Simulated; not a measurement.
**YBiH$_{4}$: geometry relaxation (part 1 of 2)**

- system: YBiH$_{4}$ (P4/mmm, 6 atoms in the cell)
- method: DFT PBEsol, scalar-relativistic, plane waves, PAW, no spin polarisation

The structure derives from a Materials Project entry. It belongs to a series of runs on one base structure; here: Gd -> Bi on all its sites, cell and atoms relaxed.

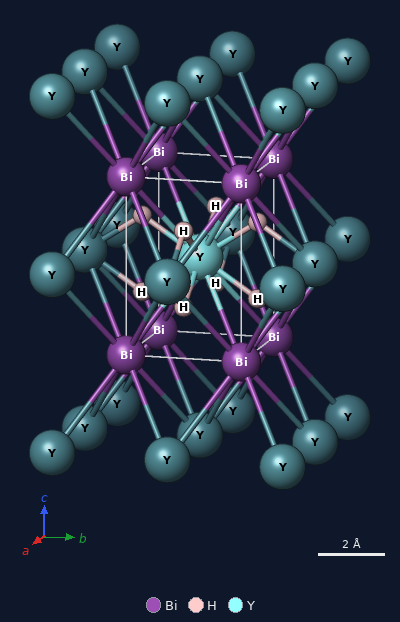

The input geometry (ball-and-stick view of the cell of the calculation, seen slightly off an axis; neighbours outside the cell are drawn fainter). An atom can appear more than once, as a periodic image.

Key numbers:

```tsv
quantity	value
outcome	converged
space group (tolerance 0.01 Å)	P4/mmm (123)
electrons treated	30
free energy	−16099.8479 eV
Fermi energy	9.825 eV
gap on the k-point mesh	none (metallic)
pressure	0.07 GPa
final volume	73.34 Å³
largest force (length of the vector) at the end	0.006 eV/Å
final cell	a = 3.863 Å, b = 3.863 Å, c = 4.914 Å, α = 90.00°, β = 90.00°, γ = 90.00°
hardware	8 threads of Intel Xeon @ 2.50GHz (Skylake/Cascade Lake), 32 GiB of memory available, shared host
wall time	9.2 s (CPU time 59 s)
peak memory	0.58 GiB
```

Remarks:

Spin–orbit coupling is left out, which matters for Bi.

Input:
```yaml
crystal:
  lattice:
    - [3.652943955, 0.0, 0.0]
    - [0.0, 3.652943955, 0.0]
    - [0.0, 0.0, 5.569880261]
  atoms:
    - { symbol: Bi, position: [0.0, 0.0, 0.0] }
    - { symbol: H, position: [0.5, 0.0, 0.7141868916] }
    - { symbol: H, position: [0.0, 0.5, 0.2858131084] }
    - { symbol: H, position: [0.5, 0.0, 0.2858131084] }
    - { symbol: H, position: [0.0, 0.5, 0.7141868916] }
    - { symbol: "Y", position: [0.5, 0.5, 0.5] }
basis:
  ecutwfc: 420
kpoints:
  mp_grid: { grid: [8, 8, 6] }
hamiltonian:
  xc: pbesol
scf:
  occupations: { method: gaussian, width: 0.05 }
output:
  forces: true
  stress: true
  eigenvalues: true
relax:
  adjacent_minimum: "off"
  f_tol: 0.01
  max_steps: 50
  cell: { stress_tol: 0.1 }
```

Run as:
```bash
dft run input.yaml --threads 8 --pin off --max-ram 14336MiB --backend cpu --events-out ev --progress --plain --runs-dir out
```

Output:
```
Engine: dft, x86_64-unknown-linux-gnu
Pseudopotentials: kind: paw
Pseudopotential: Bi, paw, valence charge 15, recommended cutoff 420 eV (normal), Bi.paw
Pseudopotential: H, paw, valence charge 1, recommended cutoff 420 eV (normal), H.paw
Pseudopotential: Y, paw, valence charge 11, recommended cutoff 420 eV (normal), Y.paw
Functional definition: PBEsol
  exchange = pbesol_x
  correlation = pbesol_c
Crystal: 6 atoms, lattice volume = 74.324 Å³
Basis set: ecut = 420 eV, 1451 PW (Γ), exchange–correlation on 50×50×80 points (8 copies of the dense FFT grid, shifted against one another)
Bands: 21, of which v1, the nominal top of the filled ones, is band 15 counted from 1 (14 counted from 0)
Symmetry: 16 space group operations
Space group: P4/mmm (ITA 123), of the structure as read, at distance tolerance 4.2e-5 Å
k-points: 60 of 384
Non-local potential: Bi, projectors of the file, l = 0: 2, l = 1: 2, l = 2: 2, l = 3: 2
Non-local potential: H, projectors of the file, l = 0: 2, l = 1: 1
Non-local potential: Y, projectors of the file, l = 0: 3, l = 1: 2, l = 2: 2, l = 3: 1
PAW form: soft (Blöchl's): semilocal exchange-correlation on the pseudo side does not see the compensation charge
PAW frozen core: Bi, regenerated for the run's functional, and the local potential with it (the file was generated under x = pbe(κ = 0.804, μ = 0.2195149727645171), c = pbe(β = 0.06672455060314922))
PAW frozen core: Y, regenerated for the run's functional, and the local potential with it (the file was generated under x = pbe(κ = 0.804, μ = 0.2195149727645171), c = pbe(β = 0.06672455060314922))
PAW one-centre angular grid: Bi, 590 points (default); XC on 64 Gauss nodes
PAW one-centre angular grid: H, 110 points (default); XC on 64 Gauss nodes
PAW one-centre angular grid: Y, 590 points (default); XC on 64 Gauss nodes
Initial density: superposition of atomic densities (neutral atoms: chi_scale 0, normalization atom), corrected by the library's trained network
Initial wavefunctions: pseudopotential atomic-orbital guess
Functional: x = pbesol(κ = 0.804, μ = 0.12345679012345678), c = pbesol(β = 0.046)
SCF iter   1: F=—  HF=-16099.831686 eV  |F-HF|=—  |Δ(HF+E_count)|=         —  Δρ=7.92e-3  dr2=5.63e-2  ethr=1.77e-3  ⟨swp⟩=6.0  Hψ=5943  notcnv=0  defer=1
preconditioner: auto → Kerker (q_TF=auto, 2.345 Å⁻¹)  [metal: Δε(μ)=0.036 eV  Ē_g=7.936 eV  σ=0.050 eV  W_gap=0.37  n_scr=16 (ndim 8)  ℏωp=14.9 eV  f_vac=0.000  D(μ)=2.22/eV (n_scr^D=16)]
SCF iter   2: F=—  HF=-16099.819386 eV  |F-HF|=—  |Δ(HF+E_count)|=   1.23e-2  Δρ=4.28e-3  dr2=2.12e-2  ethr=1.88e-4  ⟨swp⟩=1.1  Hψ=1745  notcnv=0  defer=4
SCF iter   3: F=—  HF=-16099.813533 eV  |F-HF|=—  |Δ(HF+E_count)|=   5.85e-3  Δρ=7.68e-4  dr2=1.08e-3  ethr=7.07e-5  ⟨swp⟩=2.0  Hψ=1620  notcnv=0  defer=6
SCF iter   4: F=—  HF=-16099.813326 eV  |F-HF|=—  |Δ(HF+E_count)|=   2.07e-4  Δρ=2.82e-4  dr2=6.63e-5  ethr=3.59e-6  ⟨swp⟩=2.1  Hψ=1601  notcnv=0  defer=6
SCF iter   5: F=—  HF=-16099.813313 eV  |F-HF|=—  |Δ(HF+E_count)|=   1.30e-5  Δρ=1.26e-4  dr2=1.06e-5  ethr=2.21e-7  ⟨swp⟩=2.2  Hψ=1980  notcnv=0  defer=11
SCF iter   6: F=—  HF=-16099.813313 eV  |F-HF|=—  |Δ(HF+E_count)|=   1.16e-7  Δρ=2.92e-5  dr2=9.82e-7  ethr=3.52e-8  ⟨swp⟩=2.5  Hψ=2048  notcnv=0  defer=11
SCF iter   7: F=-16099.813313 eV  HF=-16099.813313 eV  |F-HF|=1.76e-8  |Δ(HF+E_count)|=   1.57e-7  Δρ=7.23e-6  dr2=6.09e-8  ethr=3.33e-10  ⟨swp⟩=7.7  Hψ=5932  notcnv=0
SCF 1 converged in 7 iterations: F = -16099.813313 eV  dr2 = 6.09e-8
  greatest PAW one-centre occupation: 0.992 electrons in one spin orbital (limit 2), on the Y atom at site 5 (counted from 0), in its partial waves of l = 0
relax step   1: F+E_penalty+E_count = -16099.81331264 eV  Δ(F+E_penalty+E_count) = +0.000e0 eV  max|allowed force component| = 1.215e-2 eV/Å  Δτ_max = 0.0000 Å  P = +0.228 GPa  Ω = 74.324 Å³  (7 SCF iters, dr2 threshold 1.00e-7 eV, accepted)
Crystal: 6 atoms, lattice volume = 74.895 Å³
Basis set: ecut = 420 eV, 1475 PW (Γ), exchange–correlation on 50×50×80 points (8 copies of the dense FFT grid, shifted against one another)
Initial density: handed on by an earlier stage of this run
Initial wavefunctions: those handed on with the density
iter 1 solved again at ethr=2.43e-5 eV; its pass at ethr=3.10e-3 eV (dr2=7.28e-3 eV) is discarded
SCF iter   1: F=—  HF=-16099.822835 eV  |F-HF|=—  |Δ(HF+E_count)|=         —  Δρ=2.24e-3  dr2=7.40e-3  ethr=2.43e-5  ⟨swp⟩=1.4  Hψ=7474  notcnv=0
preconditioner: auto → Kerker (q_TF=auto, 2.342 Å⁻¹)  [metal: Δε(μ)=0.012 eV  Ē_g=7.977 eV  σ=0.050 eV  W_gap=0.13  n_scr=16 (ndim 8)  ℏωp=14.9 eV  f_vac=0.000  D(μ)=2.15/eV (n_scr^D=14)]
SCF iter   2: F=—  HF=-16099.821710 eV  |F-HF|=—  |Δ(HF+E_count)|=   1.13e-3  Δρ=1.28e-3  dr2=2.66e-3  ethr=2.43e-5  ⟨swp⟩=1.0  Hψ=1260  notcnv=0
SCF iter   3: F=—  HF=-16099.821089 eV  |F-HF|=—  |Δ(HF+E_count)|=   6.21e-4  Δρ=1.85e-4  dr2=4.24e-5  ethr=8.86e-6  ⟨swp⟩=2.0  Hψ=1438  notcnv=0
SCF iter   4: F=—  HF=-16099.821048 eV  |F-HF|=—  |Δ(HF+E_count)|=   4.09e-5  Δρ=4.92e-5  dr2=4.11e-6  ethr=1.41e-7  ⟨swp⟩=2.5  Hψ=1755  notcnv=0
SCF iter   5: F=-16099.821048 eV  HF=-16099.821048 eV  |F-HF|=7.69e-8  |Δ(HF+E_count)|=   4.49e-7  Δρ=1.38e-5  dr2=3.11e-7  ethr=2.00e-9  ⟨swp⟩=6.8  Hψ=5979  notcnv=0
SCF 2 converged in 5 iterations: F = -16099.821048 eV  dr2 = 3.11e-7
relax step   2: F+E_penalty+E_count = -16099.82104767 eV  Δ(F+E_penalty+E_count) = -7.735e-3 eV  max|allowed force component| = 7.475e-3 eV/Å  Δτ_max = 0.0092 Å  P = -0.430 GPa  Ω = 74.895 Å³  energy of the carried Pulay correction = -3.454e-4 eV  (5 SCF iters, dr2 threshold 6.00e-7 eV, accepted)
Crystal: 6 atoms, lattice volume = 73.127 Å³
Basis set: ecut = 420 eV, 1465 PW (Γ), exchange–correlation on 50×50×80 points (8 copies of the dense FFT grid, shifted against one another)
iter 1 solved again at ethr=3.60e-5 eV; its pass at ethr=3.10e-3 eV (dr2=1.08e-2 eV) is discarded
SCF iter   1: F=—  HF=-16099.836920 eV  |F-HF|=—  |Δ(HF+E_count)|=         —  Δρ=4.18e-3  dr2=1.10e-2  ethr=3.60e-5  ⟨swp⟩=1.7  Hψ=8013  notcnv=0
preconditioner: auto → Kerker (q_TF=auto, 2.352 Å⁻¹)  [metal: Δε(μ)=0.007 eV  Ē_g=8.111 eV  σ=0.050 eV  W_gap=0.08  n_scr=14 (ndim 8)  ℏωp=15.0 eV  f_vac=0.000  D(μ)=3.02/eV (n_scr^D=28)]
SCF iter   2: F=—  HF=-16099.835609 eV  |F-HF|=—  |Δ(HF+E_count)|=   1.31e-3  Δρ=2.53e-3  dr2=4.40e-3  ethr=3.60e-5  ⟨swp⟩=1.0  Hψ=1260  notcnv=0
SCF iter   3: F=—  HF=-16099.834754 eV  |F-HF|=—  |Δ(HF+E_count)|=   8.55e-4  Δρ=2.62e-4  dr2=4.00e-5  ethr=1.47e-5  ⟨swp⟩=2.2  Hψ=1587  notcnv=0
SCF iter   4: F=—  HF=-16099.834743 eV  |F-HF|=—  |Δ(HF+E_count)|=   1.06e-5  Δρ=5.63e-5  dr2=2.99e-6  ethr=1.33e-7  ⟨swp⟩=2.1  Hψ=1906  notcnv=0
SCF iter   5: F=-16099.834744 eV  HF=-16099.834744 eV  |F-HF|=5.88e-9  |Δ(HF+E_count)|=   1.67e-7  Δρ=1.55e-5  dr2=2.14e-7  ethr=2.00e-9  ⟨swp⟩=6.8  Hψ=5792  notcnv=0
SCF 3 converged in 5 iterations: F = -16099.834744 eV  dr2 = 2.14e-7
relax step   3: F+E_penalty+E_count = -16099.83474359 eV  Δ(F+E_penalty+E_count) = -1.370e-2 eV  max|allowed force component| = 2.712e-2 eV/Å  Δτ_max = 0.0364 Å  P = +0.835 GPa  Ω = 73.127 Å³  energy of the carried Pulay correction = +7.334e-4 eV  (5 SCF iters, dr2 threshold 6.00e-7 eV, accepted)
Crystal: 6 atoms, lattice volume = 74.622 Å³
Basis set: ecut = 420 eV, 1489 PW (Γ), exchange–correlation on 50×50×80 points (8 copies of the dense FFT grid, shifted against one another)
iter 1 solved again at ethr=1.82e-4 eV; its pass at ethr=3.10e-3 eV (dr2=5.45e-2 eV) is discarded
SCF iter   1: F=—  HF=-16099.852032 eV  |F-HF|=—  |Δ(HF+E_count)|=         —  Δρ=5.21e-3  dr2=5.49e-2  ethr=1.82e-4  ⟨swp⟩=1.4  Hψ=8101  notcnv=0
preconditioner: auto → Kerker (q_TF=auto, 2.344 Å⁻¹)  [metal: Δε(μ)=0.026 eV  Ē_g=8.003 eV  σ=0.050 eV  W_gap=0.28  n_scr=18 (ndim 8)  ℏωp=14.9 eV  f_vac=0.000  D(μ)=2.07/eV (n_scr^D=14)]
SCF iter   2: F=—  HF=-16099.842847 eV  |F-HF|=—  |Δ(HF+E_count)|=   9.18e-3  Δρ=2.85e-3  dr2=1.93e-2  ethr=1.82e-4  ⟨swp⟩=1.1  Hψ=1263  notcnv=0
SCF iter   3: F=—  HF=-16099.837851 eV  |F-HF|=—  |Δ(HF+E_count)|=   5.00e-3  Δρ=5.31e-4  dr2=5.78e-4  ethr=6.43e-5  ⟨swp⟩=2.0  Hψ=1525  notcnv=0
SCF iter   4: F=—  HF=-16099.837680 eV  |F-HF|=—  |Δ(HF+E_count)|=   1.71e-4  Δρ=1.74e-4  dr2=5.42e-5  ethr=1.93e-6  ⟨swp⟩=2.3  Hψ=1641  notcnv=0
SCF iter   5: F=—  HF=-16099.837668 eV  |F-HF|=—  |Δ(HF+E_count)|=   1.18e-5  Δρ=4.87e-5  dr2=3.50e-6  ethr=1.81e-7  ⟨swp⟩=2.1  Hψ=1680  notcnv=0
SCF iter   6: F=-16099.837668 eV  HF=-16099.837668 eV  |F-HF|=3.06e-8  |Δ(HF+E_count)|=   3.49e-7  Δρ=1.01e-5  dr2=6.30e-8  ethr=2.00e-9  ⟨swp⟩=6.6  Hψ=5865  notcnv=0
SCF 4 converged in 6 iterations: F = -16099.837668 eV  dr2 = 6.30e-8
relax step   4: F+E_penalty+E_count = -16099.83766798 eV  Δ(F+E_penalty+E_count) = -2.924e-3 eV  max|allowed force component| = 6.395e-2 eV/Å  Δτ_max = 0.0186 Å  P = -0.900 GPa  Ω = 74.622 Å³  energy of the carried Pulay correction = -1.803e-4 eV  (6 SCF iters, dr2 threshold 6.00e-7 eV, accepted)
Crystal: 6 atoms, lattice volume = 73.941 Å³
Basis set: ecut = 420 eV, 1457 PW (Γ), exchange–correlation on 50×50×80 points (8 copies of the dense FFT grid, shifted against one another)
iter 1 solved again at ethr=5.55e-6 eV; its pass at ethr=3.10e-3 eV (dr2=1.67e-3 eV) is discarded
SCF iter   1: F=—  HF=-16099.843945 eV  |F-HF|=—  |Δ(HF+E_count)|=         —  Δρ=1.67e-3  dr2=1.67e-3  ethr=5.55e-6  ⟨swp⟩=1.9  Hψ=7002  notcnv=0
preconditioner: auto → Kerker (q_TF=auto, 2.347 Å⁻¹)  [metal: Δε(μ)=0.029 eV  Ē_g=8.049 eV  σ=0.050 eV  W_gap=0.31  n_scr=18 (ndim 8)  ℏωp=15.0 eV  f_vac=0.000  D(μ)=2.33/eV (n_scr^D=18)]
SCF iter   2: F=—  HF=-16099.843679 eV  |F-HF|=—  |Δ(HF+E_count)|=   2.66e-4  Δρ=9.62e-4  dr2=5.80e-4  ethr=5.55e-6  ⟨swp⟩=1.0  Hψ=1260  notcnv=0
SCF iter   3: F=—  HF=-16099.843509 eV  |F-HF|=—  |Δ(HF+E_count)|=   1.70e-4  Δρ=1.00e-4  dr2=7.31e-6  ethr=1.93e-6  ⟨swp⟩=2.0  Hψ=1463  notcnv=0
SCF iter   4: F=—  HF=-16099.843508 eV  |F-HF|=—  |Δ(HF+E_count)|=   8.35e-7  Δρ=2.65e-5  dr2=6.28e-7  ethr=2.00e-9  ⟨swp⟩=6.7  Hψ=5893  notcnv=0
SCF iter   5: F=-16099.843508 eV  HF=-16099.843508 eV  |F-HF|=1.83e-8  |Δ(HF+E_count)|=   4.85e-8  Δρ=5.92e-6  dr2=5.57e-8  ethr=2.00e-9  ⟨swp⟩=4.0  Hψ=3595  notcnv=0
SCF 5 converged in 5 iterations: F = -16099.843508 eV  dr2 = 5.57e-8
relax step   5: F+E_penalty+E_count = -16099.84350804 eV  Δ(F+E_penalty+E_count) = -5.840e-3 eV  max|allowed force component| = 3.973e-3 eV/Å  Δτ_max = 0.0264 Å  P = -0.291 GPa  Ω = 73.941 Å³  energy of the carried Pulay correction = +2.334e-4 eV  (5 SCF iters, dr2 threshold 6.00e-7 eV, accepted)
Crystal: 6 atoms, lattice volume = 73.271 Å³
iter 1 solved again at ethr=2.09e-5 eV; its pass at ethr=3.10e-3 eV (dr2=6.26e-3 eV) is discarded
SCF iter   1: F=—  HF=-16099.846428 eV  |F-HF|=—  |Δ(HF+E_count)|=         —  Δρ=1.91e-3  dr2=6.27e-3  ethr=2.09e-5  ⟨swp⟩=1.9  Hψ=7931  notcnv=0
preconditioner: auto → Kerker (q_TF=auto, 2.351 Å⁻¹)  [metal: Δε(μ)=0.010 eV  Ē_g=8.082 eV  σ=0.050 eV  W_gap=0.11  n_scr=18 (ndim 8)  ℏωp=15.0 eV  f_vac=0.000  D(μ)=2.67/eV (n_scr^D=18)]
SCF iter   2: F=—  HF=-16099.845515 eV  |F-HF|=—  |Δ(HF+E_count)|=   9.13e-4  Δρ=1.15e-3  dr2=2.55e-3  ethr=2.09e-5  ⟨swp⟩=1.0  Hψ=1260  notcnv=0
SCF iter   3: F=—  HF=-16099.844839 eV  |F-HF|=—  |Δ(HF+E_count)|=   6.76e-4  Δρ=1.94e-4  dr2=5.47e-5  ethr=8.49e-6  ⟨swp⟩=2.0  Hψ=1514  notcnv=0
SCF iter   4: F=—  HF=-16099.844807 eV  |F-HF|=—  |Δ(HF+E_count)|=   3.27e-5  Δρ=5.93e-5  dr2=3.32e-6  ethr=1.82e-7  ⟨swp⟩=2.5  Hψ=1911  notcnv=0
SCF iter   5: F=-16099.844807 eV  HF=-16099.844807 eV  |F-HF|=1.15e-8  |Δ(HF+E_count)|=   1.31e-7  Δρ=1.57e-5  dr2=2.34e-7  ethr=1.60e-9  ⟨swp⟩=7.0  Hψ=5938  notcnv=0
SCF 6 converged in 5 iterations: F = -16099.844807 eV  dr2 = 2.34e-7
relax step   6: F+E_penalty+E_count = -16099.84480663 eV  Δ(F+E_penalty+E_count) = -1.299e-3 eV  max|allowed force component| = 1.147e-2 eV/Å  Δτ_max = 0.0131 Å  P = -0.051 GPa  Ω = 73.271 Å³  energy of the carried Pulay correction = +6.442e-4 eV  (5 SCF iters, dr2 threshold 4.81e-7 eV, accepted)
Crystal: 6 atoms, lattice volume = 73.341 Å³
iter 1 solved again at ethr=6.72e-6 eV; its pass at ethr=3.10e-3 eV (dr2=2.02e-3 eV) is discarded
SCF iter   1: F=—  HF=-16099.846022 eV  |F-HF|=—  |Δ(HF+E_count)|=         —  Δρ=1.06e-3  dr2=1.99e-3  ethr=6.72e-6  ⟨swp⟩=2.0  Hψ=7486  notcnv=0
preconditioner: auto → Kerker (q_TF=auto, 2.351 Å⁻¹)  [metal: Δε(μ)=0.034 eV  Ē_g=8.072 eV  σ=0.050 eV  W_gap=0.35  n_scr=18 (ndim 8)  ℏωp=15.0 eV  f_vac=0.000  D(μ)=1.57/eV (n_scr^D=6)]
SCF iter   2: F=—  HF=-16099.845702 eV  |F-HF|=—  |Δ(HF+E_count)|=   3.20e-4  Δρ=6.13e-4  dr2=7.48e-4  ethr=6.63e-6  ⟨swp⟩=1.0  Hψ=1260  notcnv=0
SCF iter   3: F=—  HF=-16099.845501 eV  |F-HF|=—  |Δ(HF+E_count)|=   2.01e-4  Δρ=8.76e-5  dr2=1.12e-5  ethr=2.49e-6  ⟨swp⟩=2.0  Hψ=1504  notcnv=0
SCF iter   4: F=—  HF=-16099.845477 eV  |F-HF|=—  |Δ(HF+E_count)|=   2.41e-5  Δρ=2.53e-5  dr2=8.46e-7  ethr=3.75e-8  ⟨swp⟩=2.1  Hψ=1638  notcnv=0
SCF iter   5: F=—  HF=-16099.845474 eV  |F-HF|=—  |Δ(HF+E_count)|=   2.67e-6  Δρ=7.67e-6  dr2=8.24e-8  ethr=2.82e-9  ⟨swp⟩=2.3  Hψ=1818  notcnv=0
SCF iter   6: F=-16099.845474 eV  HF=-16099.845474 eV  |F-HF|=1.89e-10  |Δ(HF+E_count)|=   7.04e-9  Δρ=1.87e-6  dr2=3.68e-9  ethr=2.74e-11  ⟨swp⟩=5.5  Hψ=4920  notcnv=0
SCF 7 converged in 6 iterations: F = -16099.845474 eV  dr2 = 3.68e-9
```
